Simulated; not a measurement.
# Field-gradient calculation, with input and output: Cr2AgS4 (part 1 of 2)

- system: Cr2AgS4 (Fd-3m, 14 atoms in the cell)
- method: DFT, PBE, plane-wave PAW, default files, scalar-relativistic, spin-polarised

The structure derives from a Materials Project entry. It belongs to a series of runs on one base structure; here: antiparallel start moments. Figures and captions count atoms from 1; the log counts them from 0 in places.

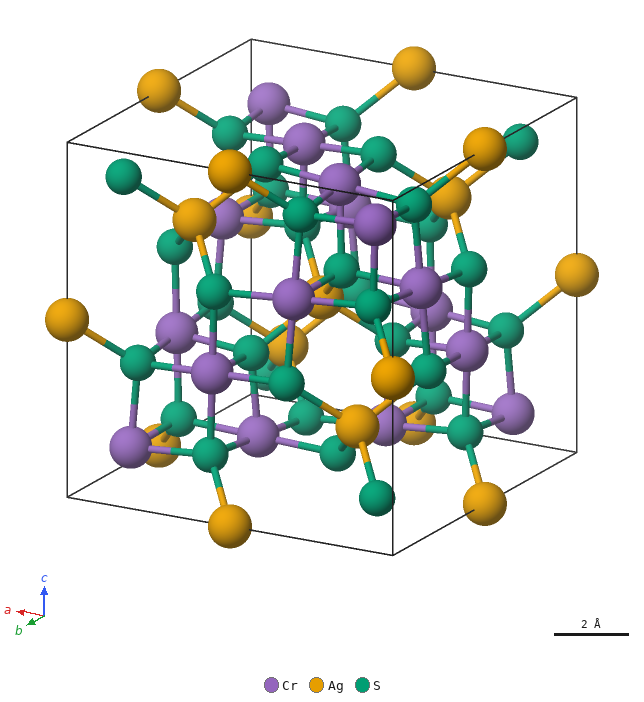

Fig. 1: The structure (ball-and-stick view of the cell 4 times as large as that of the calculation, set on its symmetry axes, seen at an oblique angle). Near neighbours in the crystal (not all of them lie inside the picture): Cr has 6 S at 2.40 Å; Ag has 4 S at 2.44 Å; S has 1 Ag at 2.44 Å and 3 Cr at 2.40 Å.

Summary

| quantity | value |
| --- | --- |
| outcome | converged |
| space group (tolerance 0.01 Å) | Fd-3m (227) |
| electrons treated | 142 |
| free energy | −35916.1104 eV |
| Fermi energy | 8.741 eV |
| net moment of the cell | 0.00 μB |
| integrated absolute moment | 11.83 μB |
| pressure | 0.01 GPa |
| field gradient V_zz (10²¹ V/m²) | Cr −0.80, Cr −0.80, Cr −0.80, Cr −0.80, Ag −0.0268, Ag −0.0268, S 2.33, S 2.33 (the first 8 of 14 sites) |
| largest force (length of the vector) | 0.125 eV/Å |
| hardware | 1 thread of Arm Neoverse N1, 54 GiB of memory available, shared host |
| wall time | 12 min |
| peak memory | 1.7 GiB |

Notes

The electronic state found may not be the lowest one. Warnings of the run: the field gradients leave out spin–orbit coupling; another magnetic order may lie lower.

Input file
```yaml
crystal:
  lattice:
    - [0.0, 5.069310705, 5.069310705]
    - [5.069310705, 0.0, 5.069310705]
    - [5.069310705, 5.069310705, 0.0]
  atoms:
    - { symbol: Cr, position: [0.125, 0.125, 0.125], spin: 3.0 }
    - { symbol: Cr, position: [0.625, 0.125, 0.125], spin: -3.0 }
    - { symbol: Cr, position: [0.125, 0.625, 0.125], spin: -3.0 }
    - { symbol: Cr, position: [0.125, 0.125, 0.625], spin: 3.0 }
    - { symbol: Ag, position: [0.5, 0.5, 0.5] }
    - { symbol: Ag, position: [0.75, 0.75, 0.75] }
    - { symbol: S, position: [0.36100439, 0.36100439, 0.36100439] }
    - { symbol: S, position: [0.33301317, 0.88899561, 0.88899561] }
    - { symbol: S, position: [0.88899561, 0.88899561, 0.33301317] }
    - { symbol: S, position: [0.88899561, 0.33301317, 0.88899561] }
    - { symbol: S, position: [0.36100439, 0.36100439, 0.91698683] }
    - { symbol: S, position: [0.36100439, 0.91698683, 0.36100439] }
    - { symbol: S, position: [0.88899561, 0.88899561, 0.88899561] }
    - { symbol: S, position: [0.91698683, 0.36100439, 0.36100439] }
magnetization:
  spin_polarized: true
kpoints:
  mp_grid: { grid: [6, 6, 6] }
scf:
  occupations: { method: fermi_dirac, width: 0.05 }
hamiltonian:
  xc: pbe
  pseudopotentials: { kind: paw }
output:
  forces: true
  stress: true
  populations: true
  efg:
    quadrupole_moments_barn: { Cr: -0.15, S: -0.0694 }
    contact_densities: true
```

Command:
```bash
dft run input.yaml --threads 1 --pin off --max-ram 3072MiB --backend cpu --events-out ev --progress --plain --runs-dir out
```

Output
```
Ag: output.efg is read without spin–orbit coupling, which moves field gradients at and beside such atoms by some per cent and up to a factor of two; PAW files take it under magnetization.noncollinear and magnetization.spin_orbit
Engine: dft, aarch64-unknown-linux-gnu
Pseudopotentials: kind: paw
Pseudopotential: Cr, paw, valence charge 14, recommended cutoff 420 eV (normal), Cr.paw
Pseudopotential: Ag, paw, valence charge 19, recommended cutoff 420 eV (normal), Ag.paw
Pseudopotential: S, paw, valence charge 6, recommended cutoff 420 eV (normal), S.paw
Functional definition: PBE
  parameter kappa = 0.804
  parameter beta = 0.06672455060314922
  exchange = pbe_x(kappa = kappa, mu = beta*pi^2/3)
  correlation = pbe_c(beta = beta)
Crystal: 14 atoms, lattice volume = 260.541 Å³
Basis set: ecut = 420 eV, 5029 PW (Γ), exchange–correlation on 96×96×96 points (8 copies of the dense FFT grid, shifted against one another)
Bands: 93, of which v1, the nominal top of the filled ones, is band 71 counted from 1 (70 counted from 0)
Symmetry: 8 space group operations
Space group: Imma (ITA 74), of the structure as read, at distance tolerance 6.4e-5 Å
Magnetic group: BNS 141.555 (UNI 1215), of the structure as read, at distance tolerance 6.4e-5 Å
k-points: 46 of 216
Non-local potential: Cr, projectors of the file, l = 0: 3, l = 1: 2, l = 2: 3, l = 3: 1
Non-local potential: Ag, projectors of the file, l = 0: 3, l = 1: 2, l = 2: 2, l = 3: 1
Non-local potential: S, projectors of the file, l = 0: 2, l = 1: 2, l = 2: 2
PAW form: soft (Blöchl's): semilocal exchange-correlation on the pseudo side does not see the compensation charge
PAW one-centre angular grid: Cr, 590 points (default); XC on 64 Gauss nodes
PAW one-centre angular grid: Ag, 590 points (default); XC on 64 Gauss nodes
PAW one-centre angular grid: S, 110 points (default); XC on 64 Gauss nodes
Initial density: superposition of atomic densities (chi_scale 0.1, normalization cell, long waves kept (reshape's long-wave potential 0.12 eV rms))
Starting moments: Σ|m| = 12 μB on 4 of 14 sites
Starting magnetic order: altermagnet, d-wave, planar spin-momentum locking; spin-degenerate planes through Γ normal to [1 -1 -1], [1 -1 1] of the run's lattice
Initial wavefunctions: pseudopotential atomic-orbital guess
Functional: x = pbe(κ = 0.804, μ = 0.2195149727645171), c = pbe(β = 0.06672455060314922)
SCF iter   1: F=—  HF=-35931.341588 eV  |F-HF|=—  |Δ(HF+E_count)|=         —  Δρ=8.22e-2 (↑8.22e-2 ↓8.22e-2)  dr2=1.44e2  dr2_m=3.80e-1  M=0.000 μB ∫|m|=11.417 μB  β_m=0.30  ethr=3.10e-3  ⟨swp⟩=5.9  Hψ=32713  notcnv=0  defer=115
Mixer restart at iter 1: flushing history
preconditioner: auto → Kerker (q_TF=auto, 2.466 Å⁻¹)  [metal: Δε(μ)=0.003 eV  Ē_g=7.909 eV  σ=0.050 eV  W_gap=0.01  n_scr=58 (ndim 8)  ℏωp=22.3 eV  f_vac=0.003  D(μ)=16.47/eV (n_scr^D=168)]
spin=Collinear: Kerker preconditioning applied to the charge; magnetization (m = ρ↑ − ρ↓) channel mixes plain (no charge-response kernel on spin).
SCF iter   2: F=—  HF=-35918.072857 eV  |F-HF|=—  |Δ(HF+E_count)|=    1.33e1  Δρ=2.70e-2 (↑2.70e-2 ↓2.70e-2)  dr2=9.59e0  dr2_m=3.03e-1  M=0.000 μB ∫|m|=11.314 μB  β_m=0.31  ethr=3.10e-3  ⟨swp⟩=3.0  Hψ=19915  notcnv=0  defer=652
SCF iter   3: F=—  HF=-35917.137566 eV  |F-HF|=—  |Δ(HF+E_count)|=   9.35e-1  Δρ=1.68e-2 (↑1.68e-2 ↓1.68e-2)  dr2=4.74e0  dr2_m=2.18e-1  M=0.000 μB ∫|m|=11.715 μB  β_m=0.46  ethr=3.10e-3  ⟨swp⟩=2.0  Hψ=11590  notcnv=0  defer=1008
SCF iter   4: F=—  HF=-35916.357273 eV  |F-HF|=—  |Δ(HF+E_count)|=   7.80e-1  Δρ=6.64e-3 (↑6.63e-3 ↓6.64e-3)  dr2=1.32e0  dr2_m=3.18e-2  M=-0.000 μB ∫|m|=11.875 μB  β_m=0.54  ethr=3.10e-3  ⟨swp⟩=3.0  Hψ=15338  notcnv=0  defer=1008
SCF iter   5: F=—  HF=-35916.131059 eV  |F-HF|=—  |Δ(HF+E_count)|=   2.26e-1  Δρ=2.51e-3 (↑2.51e-3 ↓2.50e-3)  dr2=2.20e-1  dr2_m=9.61e-4  M=0.001 μB ∫|m|=11.915 μB  β_m=0.77  ethr=9.28e-4  ⟨swp⟩=2.4  Hψ=12347  notcnv=0  defer=1090
SCF iter   6: F=—  HF=-35916.102217 eV  |F-HF|=—  |Δ(HF+E_count)|=   2.88e-2  Δρ=1.34e-3 (↑1.34e-3 ↓1.21e-3)  dr2=1.36e-2  dr2_m=1.18e-3  M=-0.004 μB ∫|m|=11.832 μB  β_m=0.89  ethr=1.55e-4  ⟨swp⟩=2.0  Hψ=10935  notcnv=0  defer=1090
SCF iter   7: F=—  HF=-35916.109006 eV  |F-HF|=—  |Δ(HF+E_count)|=   6.79e-3  Δρ=6.20e-4 (↑3.10e-4 ↓6.20e-4)  dr2=2.22e-3  dr2_m=1.56e-4  M=0.010 μB ∫|m|=11.822 μB  β_m=0.94  ethr=9.56e-6  ⟨swp⟩=2.0  Hψ=12907  notcnv=0  defer=1090
SCF iter   8: F=—  HF=-35916.110203 eV  |F-HF|=—  |Δ(HF+E_count)|=   1.20e-3  Δρ=6.71e-4 (↑3.29e-4 ↓6.71e-4)  dr2=1.56e-3  dr2_m=2.94e-4  M=-0.019 μB ∫|m|=11.833 μB  β_m=0.72  ethr=1.57e-6  ⟨swp⟩=2.0  Hψ=15413  notcnv=0  defer=1090
SCF iter   9: F=—  HF=-35916.110189 eV  |F-HF|=—  |Δ(HF+E_count)|=   1.35e-5  Δρ=2.06e-4 (↑2.06e-4 ↓1.45e-4)  dr2=2.62e-4  dr2_m=2.00e-5  M=0.003 μB ∫|m|=11.832 μB  β_m=0.86  ethr=1.10e-6  ⟨swp⟩=2.0  Hψ=13656  notcnv=0  defer=1084
SCF iter  10: F=—  HF=-35916.110341 eV  |F-HF|=—  |Δ(HF+E_count)|=   1.51e-4  Δρ=3.89e-5 (↑3.74e-5 ↓3.89e-5)  dr2=1.47e-5  dr2_m=8.18e-7  M=-0.001 μB ∫|m|=11.830 μB  β_m=0.93  ethr=1.84e-7  ⟨swp⟩=2.0  Hψ=12160  notcnv=0  defer=1084
SCF iter  11: F=—  HF=-35916.110425 eV  |F-HF|=—  |Δ(HF+E_count)|=   8.45e-5  Δρ=2.36e-5 (↑2.36e-5 ↓1.58e-5)  dr2=4.15e-6  dr2_m=1.56e-7  M=-0.001 μB ∫|m|=11.830 μB  β_m=0.96  ethr=1.03e-8  ⟨swp⟩=2.0  Hψ=12851  notcnv=0  defer=1084
SCF iter  12: F=—  HF=-35916.110426 eV  |F-HF|=—  |Δ(HF+E_count)|=   1.15e-6  Δρ=1.07e-5 (↑1.07e-5 ↓3.43e-6)  dr2=4.15e-7  dr2_m=4.97e-8  M=0.000 μB ∫|m|=11.831 μB  β_m=0.95  ethr=2.93e-9  ⟨swp⟩=2.0  Hψ=13117  notcnv=0  defer=1084
SCF iter  13: F=—  HF=-35916.110426 eV  |F-HF|=—  |Δ(HF+E_count)|=   5.70e-8  Δρ=4.43e-6 (↑2.94e-6 ↓4.43e-6)  dr2=1.10e-7  dr2_m=1.32e-8  M=0.000 μB ∫|m|=11.830 μB  β_m=0.97  ethr=2.92e-10  ⟨swp⟩=2.1  Hψ=13223  notcnv=0  defer=1084
SCF iter  14: F=—  HF=-35916.110426 eV  |F-HF|=—  |Δ(HF+E_count)|=   2.65e-9  Δρ=9.19e-7 (↑9.19e-7 ↓3.82e-7)  dr2=5.04e-9  dr2_m=3.48e-10  M=0.000 μB ∫|m|=11.830 μB  β_m=0.93  ethr=7.75e-11  ⟨swp⟩=2.1  Hψ=10414  notcnv=0  defer=1084
SCF iter  15: F=-35916.110426 eV  HF=-35916.110426 eV  |F-HF|=1.91e-8  |Δ(HF+E_count)|=   1.50e-9  Δρ=1.47e-6 (↑1.47e-6 ↓1.40e-6)  dr2=2.04e-8  dr2_m=1.72e-9  M=-0.000 μB ∫|m|=11.830 μB  ethr=3.55e-12  ⟨swp⟩=9.8  Hψ=38787  notcnv=0
SCF 1 converged in 15 iterations: F = -35916.110426 eV  dr2 = 2.04e-8
  greatest PAW one-centre occupation: 1.000 electrons in one spin orbital (limit 2), on the Ag atom at site 5 (counted from 0), in its partial waves of l = 0
```

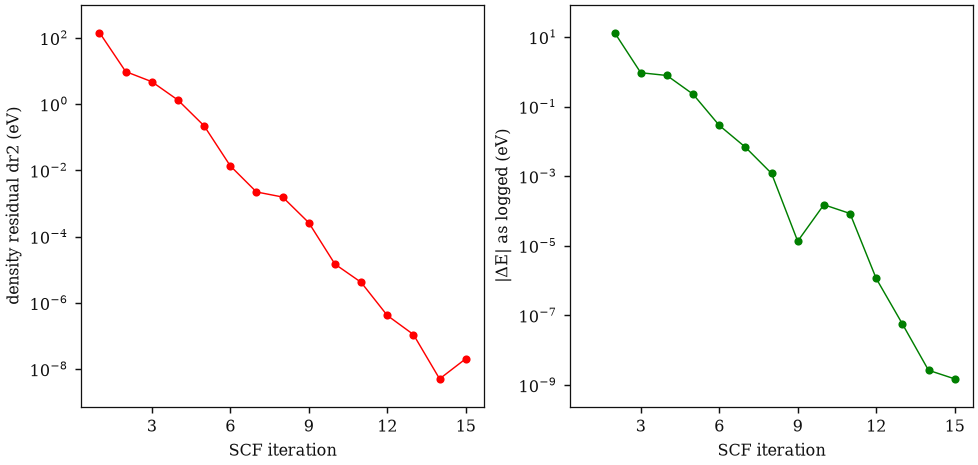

Fig. 2: Convergence of the self-consistent field: density residual dr2 and size of the energy change against the SCF iteration. The residual comes down, with one marked jump up, by a factor of about 4, at step 15.

```
WARN: an SCF from ferromagnetic starting moments (3.00, 3.00, 3.00, 3.00, 0.00, 0.00, 0.00, 0.00, 0.00, 0.00, 0.00, 0.00, 0.00, 0.00 Bohr magnetons, atom by atom) was not made, by what the run has read of turns of its moments that order reads lower: the deck asks for what bars it, or types moments that do (magnetization.spin_polarized, in the input reference, names some of the keys), or the run goes by scf.lower_state_search: light, the default, which as a rule tries one only behind a close that has lost an order of both signs, or on which an open d or half-filled 4f shell of a PAW file has lost a moment that was set nearer to Hund's than to what is left; or, under a Hubbard U, one that names an f shell that the input leaves bare beside given moments, or a larger moment for a shell of low spin that is given one. standard, with a start from the atoms, tries one behind each close (in a relaxation, ahead of its steps or at their end). To set out from that order, type those moments (crystal.atoms[].spin; where shells were raised to Hund's moment, beside crystal.symmetry.detect: false) under scf.lower_state_search: light. The bands of the close that named these starting moments, or of the one ahead of a search that led to it (under cold or Methfessel-Paxton smearing those of the Gaussian ahead of it) read a cost of -332.59 meV for the turn to them, carried on from a small turn (-332.59 by the pairs of d shells alone)
SCF converged after 15 iterations
Magnetization: -0.0001 μB (71.0000 up, 71.0000 down)
Absolute magnetization: 11.8335 μB (∫|ρ↑−ρ↓|, with the PAW one-centre terms)
Spin contamination: 5.4153 ħ² per cell (⟨S²⟩ above its minimum at these occupations)
Per-site moments (μB) at R_I (Å): [(2.4380456407862576, 0.9904781664291542), (-2.438073459024374, 0.9904781664291542), (-2.4380734590243764, 0.9904781664291542), (2.4380456407862567, 0.9904781664291542), (-2.872145145693266e-6, 1.0068495267799114), (-2.87214514531677e-6, 1.0068495267799118), (0.014665834370452326, 0.9904781664291545), (-0.014671176686185939, 0.9904781664291542), (0.014665834370451982, 0.9904781664291542), (-0.014671176686185842, 0.9904781664291542), (0.014665834370452607, 0.9904781664291544), (-0.01467117668618579, 0.9904781664291544), (0.014665834370452631, 0.9904781664291542), (-0.014671176686185823, 0.9904781664291544)]
Free energy (F): -35916.110426 eV
Harris-Foulkes:  -35916.110426 eV  (|F-HF|=1.91e-8)
Internal energy: -35916.008939 eV  (E = F + TS)
E sigma→0 (E₀):  -35916.059683 eV
Entropy (-TS):   -0.101487 eV (-7.249 meV/atom)
Fermi energy:    8.740719 eV
--- Per-component energies (eV) ---
  E_band       = -1801.527261
  E_kinetic    = 3272.218228
  E_local      = -15108.784372  (includes V_loc(G=0)·N_el)
  E_nonlocal   = 711.180700
  E_hartree    = 6511.878726
  E_xc         = -1700.464901
  E_vxc        = -1875.351546  (∫ρ·V_xc dr)
  E_paw        = -17391.762046  (= ΣΔE_a)
  E_vpaw       = -1824.549395  (= ΣTr[D̂ρ^β])
  E_aug_tail   = 0.002157  (compensation charges beyond the density's cutoff)
  E_ewald      = -12210.277430
  E_smearing   = -0.101487  (= −TS)
  E_closure    = 0.000000  (closes the sum)
  Σ components = -35916.110426   (vs F -35916.110426, Δ=0.00e0)
--- Forces (eV/Å), atoms counted from 1 ---
  atom   1  Cr     0.00000000     0.00000000    -0.00000000
  atom   2  Cr     0.00000000     0.00000000     0.00000000
  atom   3  Cr     0.00000000     0.00000000     0.00000000
  atom   4  Cr     0.00000000     0.00000000    -0.00000000
  atom   5  Ag    -0.00000000     0.00000000     0.00000247
  atom   6  Ag    -0.00000000     0.00000000    -0.00000247
  atom   7  S     -0.08760672    -0.08760672    -0.01526305
  atom   8  S      0.08759244    -0.08759244    -0.01527612
  atom   9  S     -0.08760672    -0.08760672     0.01526305
  atom  10  S     -0.08759244     0.08759244    -0.01527612
  atom  11  S      0.08760672     0.08760672    -0.01526305
  atom  12  S      0.08759244    -0.08759244     0.01527612
  atom  13  S      0.08760672     0.08760672     0.01526305
  atom  14  S     -0.08759244     0.08759244     0.01527612
  max |Σ_I F_I| component: 4.16e-17 eV/Å
--- Stress (GPa, compression-positive) ---
        0.033264      -0.000008      -0.000000
       -0.000008       0.033264       0.000000
       -0.000000       0.000000      -0.050575
  P = ⅓ Tr σ = 0.0053 GPa (0.053 kbar)
```
